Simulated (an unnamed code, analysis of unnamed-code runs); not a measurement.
# The self-interstitial F_i (4-fold void) in KPF6 (R-3) at charge 0, part 2 of 2

How does the lattice of KPF6 (R-3) respond to F_i (4-fold void) at charge 0, and which states lie at the filling edge? The model is a cell of 64 host atoms with 1 F put in.

unnamed code; plane-wave PAW DFT, PBEsol; relaxation and single points of a defect supercell.

So far: Set-up; Geometry, PBEsol.

## (2) Geometry, PBEsol (continued)

Level of this step: plane-wave PAW DFT, PBEsol; relaxation of all atoms of a defect supercell; PAW set soft_1 (unnamed code).

Step by step (22 of 39):

```
step  energy less that of the first step (eV)  largest force component (eV/Å)
   1                                   0.0000                          3.5832
   3                                  -2.9814                          1.2980
   5                                  -3.2032                          0.1891
   6                                  -3.1735                          0.3327
   8                                  -3.2194                          0.0555
  10                                  -3.2226                          0.0618
  12                                  -3.2249                          0.1068
  14                                  -3.2259                          0.0299
  15                                  -3.2262                          0.0158
  17                                  -3.2279                          0.1170
  19                                  -3.2373                          0.1847
  21                                  -3.2927                          0.3426
  23                                  -3.2786                          0.4330
  25                                  -3.3719                          0.0391
  26                                  -3.3762                          0.0628
  28                                  -3.3796                          0.0547
  30                                  -3.3811                          0.0389
  32                                  -3.3819                          0.0366
  34                                  -3.3823                          0.0170
  35                                  -3.3824                          0.0115
  37                                  -3.3825                          0.0110
  39                                  -3.3825                          0.0095
```

Relaxation steps 6, 9, 23 were tried and not accepted.

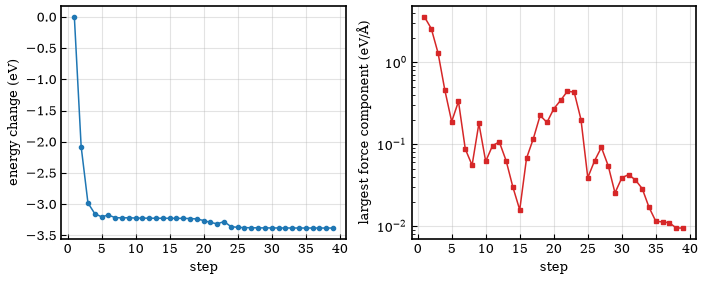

Energy and largest force along the relaxation.

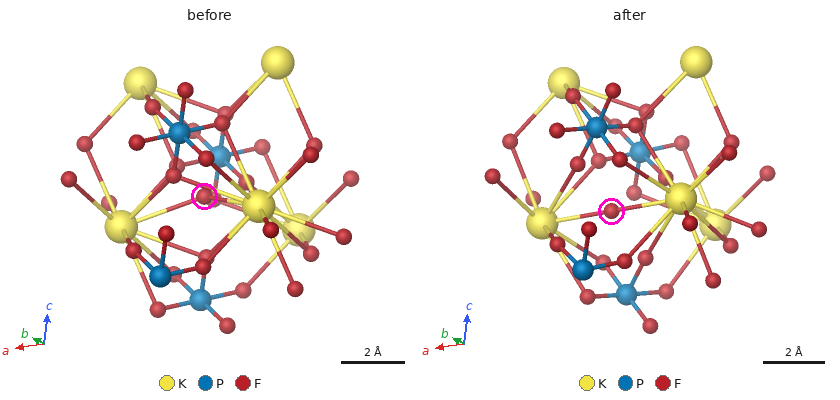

Before and after: the atoms that start within 5 Å of the centre. F65, which moves most, is ringed if it is among them.

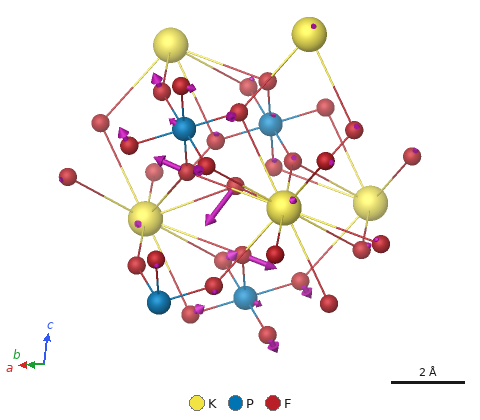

Displacements in the relaxation from the typed sites near the centre, exaggerated, the mean shift taken out; the longest in the cell stands for 1.01 Å.

The atoms that moved most (Å, from the sites as typed, ahead of the random displacement, the mean shift of all atoms taken out):

```
atom      dx      dy      dz  length
 F65  -0.247   0.975   0.036   1.007
  F8  -0.220  -0.156  -0.592   0.651
 F37   0.227   0.129   0.592   0.647
 F43  -0.166  -0.126   0.305   0.370
 F15   0.172   0.097  -0.306   0.365
 F52  -0.143  -0.109   0.309   0.357
 F22   0.149   0.079  -0.309   0.352
 F51  -0.255  -0.196  -0.054   0.326
```

The largest force component ends at 0.0095 eV/Å, within the tolerance of 0.01 eV/Å. The energy fell by 3.38 eV, counted from the randomly displaced start.

Neighbours of F65 at the end:

```
atom  distance (Å)
 F37         2.073
  F8         2.074
 K33         2.554
  K1         2.554
 F36         2.790
  F6         2.791
 F35         2.841
  F7         2.842
```

## (3) Single point on the relaxed structure

This run also reports how far each state near the gap is spread, and the spin density at the nuclei.

q0_M1.point/input.yaml reads:

```yaml
crystal:
  checkpoint: "../q0_M1.relax_smeared.run"
  host: checkpoint
basis:
  ecutwfc: 420
  xc_grid: 2
hamiltonian:
  xc: pbesol
  pseudopotentials: { kind: paw, paw: { folder: soft_1 }, xc_functional: pbe }
kpoints:
  mp_grid: { grid: [1, 1, 1] }
magnetization:
  spin_polarized: true
  initial_magnetization: 1
  spin_locking: { lock_magnetization: hard }
scf:
  occupations: { method: fermi_dirac, width: 0.01 }
  max_iter: 100
output:
  forces: true
  eigenvalues: true
  charged_corrections:
    epsilon: [1.89, 1.89, 1.92]
    static_epsilon: [7.5, 7.5, 5.15]
    defect_position: [0.475497, 0.191254, 0.325764]
  eigenstates: { localisation: true }
  populations: true
  efg: {}
  band_densities: [{ bands: [v1, v1] }, { bands: [c1, c1] }]
  write_density: true
  write_potential: true
  volumetric_format: npy
checkpoint:
  read: "../q0_M1.relax_smeared.run"
  write: "../q0_M1.point.run"
  compress: false
  write_wavefunctions: false
  write_every: 100000
```

Command:

```bash
> dft run input.yaml --threads 4 --pin off --max-ram 11304MiB --backend cpu --events-out ev --progress --plain --runs-dir out
```

Numbers of over 12 decimals in the logs are rounded to 6 here.

Output:

```text
[...]
crystal.checkpoint: the structure is that of <dir>, a `relax` run, at its step 39: its result, under pbesol at a charge of 0 e; 65 atoms read, 0 with a starting moment; crystal.structure_sha256 for this input is
[...]
Crystal: 65 atoms, lattice volume = 870.512 Å³
Basis set: ecut = 420 eV, 16965 PW (Γ), exchange–correlation on 144×144×144 points (8 copies of the dense FFT grid, shifted against one another)
Bands: 293, of which v1, the nominal top of the filled ones, is band 228 counted from 1 (227 counted from 0)
Symmetry: 1 space group operations
[...]
k-points: 1
[...]
Starting moments: Σ|m| = 1 μB on 65 of 65 sites; this step starts from the density that it was given
[...]
SCF iter   1: F=—  HF=-57314.110498 eV  |F-HF|=—  |Δ(HF+E_count)|=         —  Δρ=3.61e-7 (↑2.99e-7 ↓3.61e-7)  dr2=3.17e-9  dr2_m=1.62e-10  M=1.000 μB ∫|m|=1.087 μB  β_m=0.30  ethr=2.22e-12  ⟨swp⟩=5.0  Hψ=1425  notcnv=0
[...]
SCF iter   2: F=-57314.110498 eV  HF=-57314.110498 eV  |F-HF|=1.95e-9  |Δ(HF+E_count)|=   1.22e-9  Δρ=2.65e-7 (↑2.27e-7 ↓2.65e-7)  dr2=2.00e-9  dr2_m=8.74e-11  M=1.000 μB ∫|m|=1.087 μB  ethr=1.00e-12  ⟨swp⟩=7.0  Hψ=2595  notcnv=0
SCF 1 converged in 2 iterations: F = -57314.110498 eV  dr2 = 2.00e-9
[...]
SCF converged after 2 iterations
Magnetization: 1.0000 μB (228.0000 up, 227.0000 down)
Absolute magnetization: 1.0886 μB (∫|ρ↑−ρ↓|, with the PAW one-centre terms)
[...]
Per-site moments (μB) at R_I (Å): [(-0.000641157, 1.053608), (-3.2387266380620167e-6, 0.668465), (-9.519185621757501e-8, 0.670958), [... 62 left out ...]
Free energy (F): -57314.110498 eV
[...]
Internal energy: -57314.110498 eV  (E = F + TS)
E sigma→0 (E₀):  -57314.110498 eV
Fermi energy:    1.438418 (↑ 4.223728, ↓ 1.438418) eV
[...]
--- Forces (eV/Å), atoms counted from 1 ---
  atom   1  K     -0.00077278     0.00014750    -0.00068838
  atom   2  P      0.00352024     0.00642849    -0.00597451
  [... 4 atoms left out ...]
  atom   7  F      0.00139226    -0.00143348    -0.00053437
  atom   8  F      0.00048064     0.00012715    -0.00173134
  [... 5 atoms left out ...]
  atom  14  F     -0.00046690     0.00015819    -0.00026557
  [... 1 atom left out ...]
  atom  16  F      0.00066532    -0.00168892     0.00063789
  [... 16 atoms left out ...]
  atom  33  K      0.00088873     0.00039903    -0.00021220
  [... 2 atoms left out ...]
  atom  36  F      0.00028689    -0.00139621     0.00008269
  atom  37  F     -0.00302075    -0.00347699     0.00090416
  [... 4 atoms left out ...]
  atom  42  P     -0.00051382     0.00420076     0.00289159
  [... 22 atoms left out ...]
  atom  65  F     -0.00014644     0.00061988    -0.00029171
  max |Σ_I F_I| component: 4.81e-6 eV/Å
--- PAW observables at the nuclei: V_zz in 10²¹ V/m², potentials from the cell's mean, atoms counted from 1 ---
  atom   1  K  V_zz =    -1.757682   η = 0.0852   by run symmetry: allowed
            electrostatic potential = -2063.818945 V   contact ρ = 34983.511810 e/Å³   contact ρ_s (e/Å³): all electrons -0.026914, valence -0.026953
  [... 10 lines on atoms farther from the defect left out ...]
  atom   7  F  V_zz =   +19.110808   η = 0.0878   by run symmetry: allowed
[...]
atom   8  F  V_zz =   +17.723737   η = 0.4815   by run symmetry: allowed
[...]
atom  14  F  V_zz =   +19.065683   η = 0.0602   by run symmetry: allowed
[...]
atom  16  F  V_zz =   +19.017236   η = 0.1036   by run symmetry: allowed
[...]
atom  33  K  V_zz =    -1.756950   η = 0.0846   by run symmetry: allowed
[...]
atom  36  F  V_zz =   +19.110943   η = 0.0887   by run symmetry: allowed
[...]
atom  37  F  V_zz =   +17.707551   η = 0.4858   by run symmetry: allowed
[...]
atom  42  P  V_zz =    +0.233058   η = 0.5670   by run symmetry: allowed
[...]
atom  65  F  V_zz =   +36.238335   η = 0.1159   by run symmetry: allowed
[...]
--- Band table (eV) ---
[...]
--- Löwdin populations: 65 sites ---
  site symbol       q [e]    m [muB]
     0      K      8.1640    -0.0009
     1      P      2.6374    -0.0000
  [... 4 atoms left out ...]
     6      F      7.4510     0.0003
     7      F      7.3646     0.1302
  [... 5 atoms left out ...]
    13      F      7.4459    -0.0004
  [... 1 atom left out ...]
    15      F      7.4586     0.0001
  [... 16 atoms left out ...]
    32      K      8.1640    -0.0009
  [... 2 atoms left out ...]
    35      F      7.4510     0.0002
    36      F      7.3641     0.1312
  [... 4 atoms left out ...]
    41      P      2.6368    -0.0001
  [... 22 atoms left out ...]
    64      F      7.2384     0.7052
  spilling = 0.008305 (of n_electrons = 455.000000)
--- Band densities, each state counted as filled ---
  window                                       electrons  max residual (eV)  cut levels
  bands: [v1, v1]                    1.000000 + 1.000000             5.4e-6           0
  bands: [c1, c1]                    1.000000 + 1.000000             1.2e-5           0
```

Wall time 15 s (4 threads of Arm Neoverse V2, shared host); peak memory 1.6 GiB; 58 s of CPU time.

States next to the filling edge at the first k-point, on the run's own zero (eigenstates.tsv). The participation number counts the atoms that a state is spread over, of 65; bands count from 0.

```
spin  band  energy (eV)  occupation  participation  largest share on  share
down   221        0.382        1.00           15.0                F7   0.09
down   222        0.398        1.00           11.6               F65   0.22
down   223        0.407        1.00           34.8               F56   0.05
down   224        0.495        1.00           15.3                F7   0.10
down   225        0.584        1.00           26.3               F31   0.05
down   226        0.760        1.00            1.6               F65   0.78
down   227        2.117        0.00            2.1               F65   0.67
down   228        7.873        0.00           62.9                P2   0.02
down   229        9.412        0.00           27.2                P2   0.07
down   230        9.491        0.00           46.4               P26   0.05
down   231        9.514        0.00           21.9               P10   0.11
  up   222        0.379        1.00           19.0               F24   0.08
  up   223        0.380        1.00           15.0               F35   0.11
  up   224        0.406        1.00           35.9               F56   0.04
  up   225        0.475        1.00           18.6               F59   0.08
  up   226        0.520        1.00           10.0               F65   0.19
  up   227        0.578        1.00           26.1               F31   0.06
  up   228        7.869        0.00           63.0                P2   0.02
  up   229        9.397        0.00           27.0               P58   0.08
  up   230        9.485        0.00           46.4               P26   0.05
  up   231        9.513        0.00           22.0               P10   0.11
  up   232        9.635        0.00           26.0                P2   0.08
```

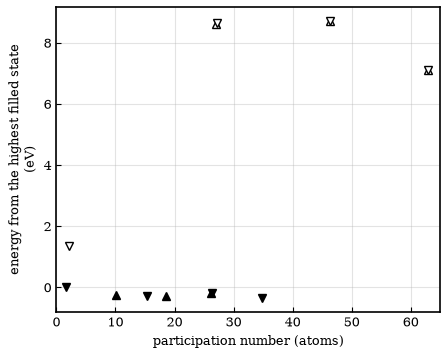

States next to the filling edge at the first k-point: energy against spread. Filled marks are occupied, open marks empty; triangles up and down are the spins.

Under PBEsol at the zone centre alone, the highest filled state is spin down, spread over 2 of 65 atoms, and the lowest empty one, 1.36 eV above it, is spin down, spread over 2 of 65 atoms.

Valence electrons by atom (Löwdin), nearest atoms first, with the excess over far atoms of the same element, which can also hold differences between inequivalent host sites (the log counts sites from 0):

```
atom  distance from the centre (Å)  electrons  excess
 F65                          1.01      7.238  -0.217
  F7                          1.90      7.451  -0.005
 F36                          2.06      7.451  -0.005
  F8                          2.30      7.365  -0.091
 F37                          2.31      7.364  -0.092
  K1                          2.49      8.164   0.004
 F14                          2.61      7.446  -0.010
 P42                          2.74      2.637   0.000
```

The largest moments in the atoms' spheres: F65 0.67, F37 0.13, F8 0.12, F52 0.01, F22 0.01, F43 0.01 μB.

Contact couplings A = (2/3) μ0 ge μB gN μN ρs / (2S h), for each element's most abundant magnetic isotope:

```
atom  isotope  distance from the centre (Å)  contact spin density (e/Å³)  A (MHz)
 F37      19F                          2.31                        0.541    337.2
  F8      19F                          2.30                        0.539    336.0
 F65      19F                          1.01                        0.152     94.9
 F52      19F                          4.46                      0.00987      6.2
 F22      19F                          4.09                      0.00977      6.1
 P58      31P                          3.29                      -0.0215     -5.8
 P34      31P                          3.57                      -0.0211     -5.7
 F14      19F                          2.61                     -0.00716     -4.5
 F44      19F                          3.71                     -0.00711     -4.4
 F43      19F                          3.87                      0.00678      4.2
```

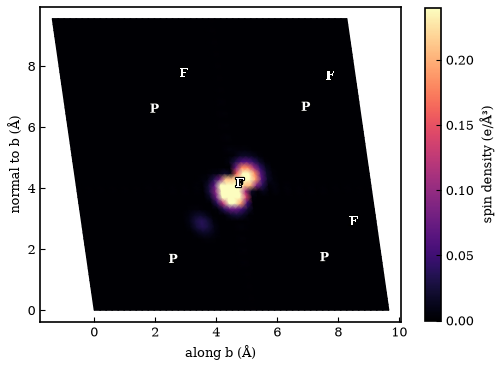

Spin density in the bc plane at fractional x = 0.475, through the centre, with atoms of F and P within 0.45 Å of it.

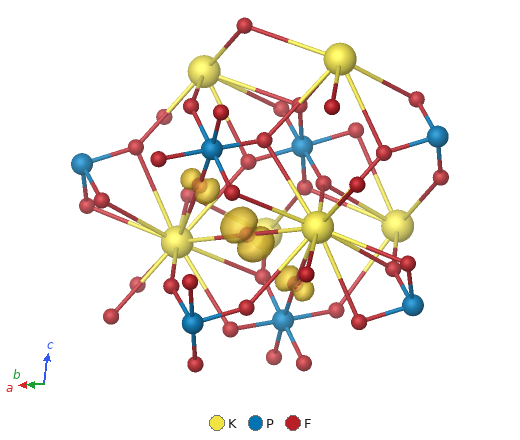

Surface of spin density = 0.11 e/Å³, which holds about 70 % of the integral of its size. Atoms within 5.5 Å of the centre are drawn.

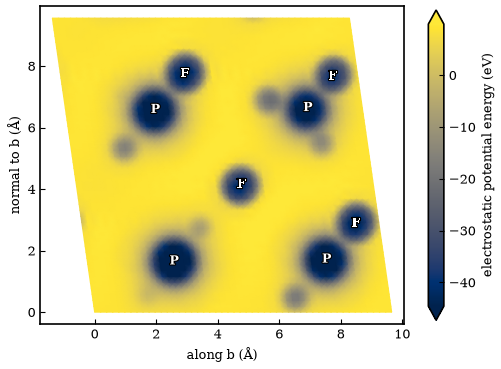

Electrostatic potential energy in the bc plane at fractional x = 0.475, through the centre, with atoms of F and P within 0.45 Å of it. With pseudopotentials it is smooth inside the atoms' cores, unlike the true potential.

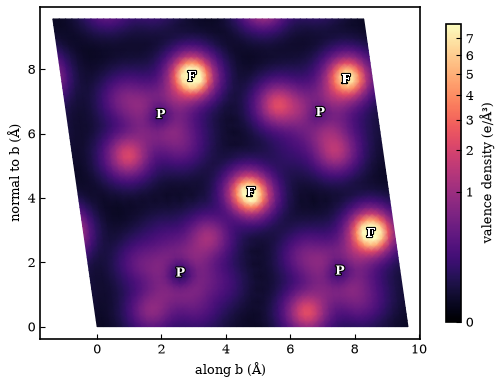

Valence density in the bc plane at fractional x = 0.475, through the centre, with atoms of F and P within 0.45 Å of it. It is the smooth field of the valence electrons, not physical close to the nuclei. The colour scale is stretched toward low values.

## (4) What came out

| Quantity | Value |
| --- | --- |
| charge | 0 |
| total moment | 1.00 μB, locked in the input |
| energy gained in the first finished relaxation of this state as set up | 3.38 eV, from the start as set up |
| largest displacement from the places given at the start | 1.01 Å |
| neighbours of F65 | F 2.07, F 2.07, K 2.55, K 2.55, F 2.79, F 2.79, F 2.84, F 2.84 Å |
| highest filled state at the first k-point | spin down, spread over 2 of 65 atoms |
| lowest empty state at the first k-point | 1.36 eV above it, spin down, spread over 2 of 65 atoms |
| largest moment in an atom's sphere | 0.67 μB on F65 |
| largest contact hyperfine coupling | 337 MHz (19F, F37) |

What this shows: At charge 0 the cell relaxes by 3.38 eV from its start (a figure that depends in part on that start) in its first finished relaxation; after the last one (PBEsol) atoms stand up to 1.01 Å from the places given at the start; at the first k-point the highest filled state is spread over 2 of 65 atoms and the lowest empty one lies 1.36 eV above it. The energy fell by 3.383 eV from the randomly displaced start; against the sites as typed, F65 ends farthest off, by 1.01 Å, once the mean shift is taken out. F65 ends 1.01 Å from where it was put, so the defect's name tells the start alone. What this leaves open: sampling at the zone centre alone can move energies of charged and open-shell states by tenths of an eV or more in cells of this size; PBEsol makes the gap too small and tends to spread out bound carriers.

[Logs are printed without paths, hosts, clocks, repeated set-up lines and the standing remarks that a program may print on its own settings, such as how far it seeks lower states.]

[Hosts, paths, dates, database ids (printed as entryN), source tags and the programs' standing remarks are cut or masked in the printed files.]

[A defect's name tells the site on which it was built; relaxed atoms can leave that site.]

[For some hosts the program warned that the k-mesh of the response run may be too coarse for force constants and the static dielectric constant; such warnings are not shown here.]
